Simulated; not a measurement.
Consider LaAl2Zn2.

The calculation's input:

```
crystal:
  lattice:
    - [-2.1350824023, 2.1350824023, 5.5000429007]
    - [2.1350824023, -2.1350824023, 5.5000429007]
    - [2.1350824023, 2.1350824023, -5.5000429007]
  atoms:
    - { symbol: La, position: [0.0, 0.0, 0.0] }
    - { symbol: Al, position: [0.75, 0.25, 0.5] }
    - { symbol: Al, position: [0.25, 0.75, 0.5] }
    - { symbol: Zn, position: [0.6133557798, 0.6133557798, 0.0] }
    - { symbol: Zn, position: [0.3866442202, 0.3866442202, 0.0] }
basis:
  ecutwfc: 500
kpoints:
  mp_grid: { grid: [10, 10, 10] }
  band_path:
    path:
      - [[0.0, 0.0, 0.0], [0.0, 0.0, 0.5], [0.25, 0.25, 0.25], [0.0, 0.5, 0.0], [0.0, 0.0, 0.0], [0.5, 0.5, -0.5], [0.2876736, 0.7123264, -0.2876736]]
      - [[-0.2876736, 0.2876736, 0.2876736], [0.0, 0.0, 0.0]]
      - [[0.0, 0.0, 0.5], [-0.0753472, 0.0753472, 0.5]]
      - [[0.5, 0.5, -0.0753472], [0.5, 0.5, -0.5]]
    npoints: 14
hamiltonian:
  xc: r2scan
scf:
  occupations: { method: gaussian, width: 0.1 }
  n_extra_bands: 12
output:
  forces: true
  stress: true
  eigenvalues: true
  populations: true
  dos: { projected: true, de: 0.02, nscf_kmesh: { grid: [12, 12, 12] } }
  bader: true
  write_density: true
  write_potential: true
  elf: true
  volumetric_format: npy
```

Launched as:

```sh
dft run input.yaml --threads 1 --pin off --max-ram 2560MiB --backend cpu --events-out ev --progress --plain --runs-dir out
```

Below, planes, directions and counts refer to the conventional cell (a = 4.27 Å, b = 4.27 Å, c = 11.00 Å, α = 90.00°, β = 90.00°, γ = 90.00°).

Space group I4/mmm; a structure from a database of computed crystals, not necessarily the ambient phase; a generated structure, not necessarily the stable one; computed without spin polarisation.

Level of theory: DFT r2SCAN, scalar-relativistic, plane waves, PAW.

Q: What will maps of the valence pseudo-density and electron localisation function show?

A: Zn–Zn (2.49 Å): ρ at the midpoint is about 0.32 e/Å³; the ELF is about 0.40 at the midpoint.
Al–Zn (2.61 Å): ρ at the midpoint is about 0.27 e/Å³; the ELF peaks at about 0.70 between the atoms.
La–Al (3.48 Å): the density is about 0.11 e/Å³ at the midpoint; the ELF peaks at about 0.60 in the valence shell of Al, 1.1 Å from its nucleus, and drops to about 0.10 between the two atoms (no localised pair shows between them).
Bader's partition of the density gives La +1.43, Al +0.52 and Zn −1.23 e.

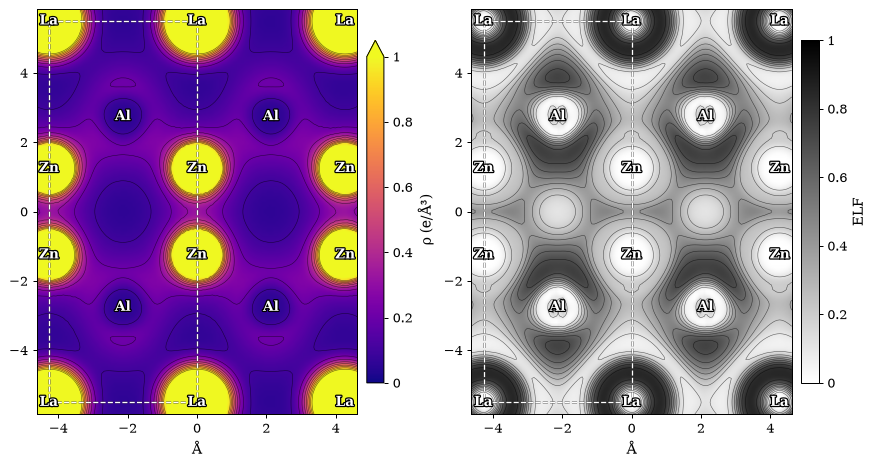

Computed valence pseudo-density and electron localisation function on the (010) plane of the conventional cell, in this order. 

Timing: the r2SCAN single point behind this (5 atoms in its input) took 6 min on one thread of Intel Xeon at 2.5 GHz (Skylake/Cascade Lake), with a peak memory of 1.1 GiB. The host was shared with other jobs. The program was a development build.
